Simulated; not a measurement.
## Run report: C2H7Si (charge +1), single-point calculation

The run: single-point calculation of C2H7Si, charge +1. Method and program: RKS wB97M-V/def2-TZVPP.

The geometry comes from this level: PBE0-D4/def2-TZVP.

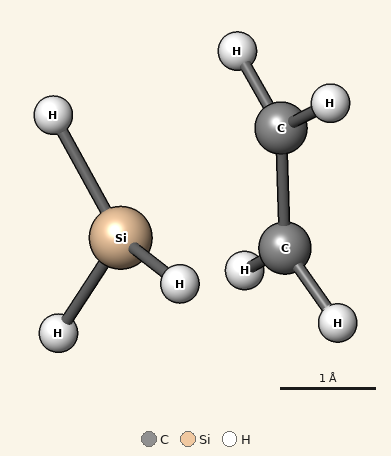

Fig. 1: The structure as given in the input (ball-and-stick view, seen at a tilt).

## Results in brief

- outcome: converged
- total energy: −10056.0310 eV
- SCF solution under orbital rotations: stable
- hardware: 2 threads of Intel Xeon, 31 GiB of memory available, shared host
- wall time: 3.8 s (CPU time 7.3 s)
- peak memory: 0.42 GiB

## Input
```yaml
crystal:
  periodic: [false, false, false]
  atoms:
    - {symbol: C, position_ang: [-0.358790, 0.092747, -0.787662]}
    - {symbol: C, position_ang: [-0.625554, -0.258989, 0.496853]}
    - {symbol: Si, position_ang: [1.503878, 0.462607, 0.418081]}
    - {symbol: H, position_ang: [-0.096730, -0.652957, -1.532173]}
    - {symbol: H, position_ang: [-0.507150, 1.113690, -1.135761]}
    - {symbol: H, position_ang: [1.753075, -0.468718, 1.533978]}
    - {symbol: H, position_ang: [-0.995360, 0.469550, 1.216656]}
    - {symbol: H, position_ang: [1.349552, 1.883793, 0.758730]}
    - {symbol: H, position_ang: [2.251708, 0.144975, -0.812365]}
    - {symbol: H, position_ang: [-0.583958, -1.295918, 0.816526]}
basis:
  gaussian: {orbitals: def2-TZVPP}
total_charge: 1
hamiltonian: {xc: {name: wB97M-V}}
```

Launched with:
```bash
dft run in.yaml --threads 2 --pin off --events-out ev --progress --plain --max-ram 4352MiB
```

## Output
```
Functional definition: wB97M-V
  name "wB97M-V"
  cite "Mardirossian & Head-Gordon, J. Chem. Phys. 144, 214110 (2016) doi:10.1063/1.4952647"
  cite "Becke, J. Chem. Phys. 107, 8554 (1997) doi:10.1063/1.475007"
  cite "Vydrov & Van Voorhis, J. Chem. Phys. 133, 244103 (2010) doi:10.1063/1.3521275"
  # Of w^i u^j: cxij and so on, Table III.
  parameter omega = 0.3/bohr
  parameter cx = 0.15
  parameter cx01 = 1.007
  parameter cx10 = 0.259
  parameter css00 = 0.443
  parameter css04 = -1.437
  parameter css10 = -4.535
  parameter css20 = -3.390
  parameter css43 = 4.278
  parameter cos00 = 1.000
  parameter cos10 = 1.358
  parameter cos20 = 2.924
  parameter cos21 = -8.812
  parameter cos60 = -1.390
  parameter cos61 = 9.142
  parameter b = 6.0
  parameter c = 0.01
  gx(w, u) = 1 - cx + cx01*u + cx10*w
  gss(w, u) = css00 + css04*u^4 + css10*w + css20*w^2 + css43*w^4*u^3
  gos(w, u) = cos00 + cos10*w + (cos20 + cos21*u)*w^2 + (cos60 + cos61*u)*w^6
  exchange = spin_sum(e_x_unif_sr(omega)*gx(b97_w, b97_u_x)) + cx*exact_x_sr(omega) + exact_x_lr(omega)
  correlation = spin_sum(e_c_pw_mod_same_spin*gss(b97_w, b97_u_same))
      + integral(e_c_pw_mod_opposite_spin*gos(b97_w_opposite, b97_u_opposite)) + vv10(b, c)
1064 factors; their error is unknown
277 factors; integrals over basis functions are off by at most 1.2e-5 eV
mean field evaluation 1: about -10050.1001 eV, gradient 5.0e1 eV
mean field evaluation 2: about -10052.5686 eV, gradient 3.8e1 eV
mean field evaluation 4: about -10056.0306 eV, gradient 5.7e-1 eV
mean field evaluation 8: about -10056.0307 eV, gradient 4.7e-1 eV
mean field evaluation 16: about -10056.0310 eV, gradient 5.7e-5 eV
mean field -10056.03096213 eV, -369.5523216358 hartree, gradient 5.7e-5 eV, S^2 0.000000; 0 other end points of the search recorded, 0 dependent functions left out
reference -10056.03101056 eV, -369.5523234155 hartree; 16, 16 occupied and 186, 186 virtual orbitals, 1064 factors
Total energy: -10056.03101056 eV, -369.5523234155 hartree
```
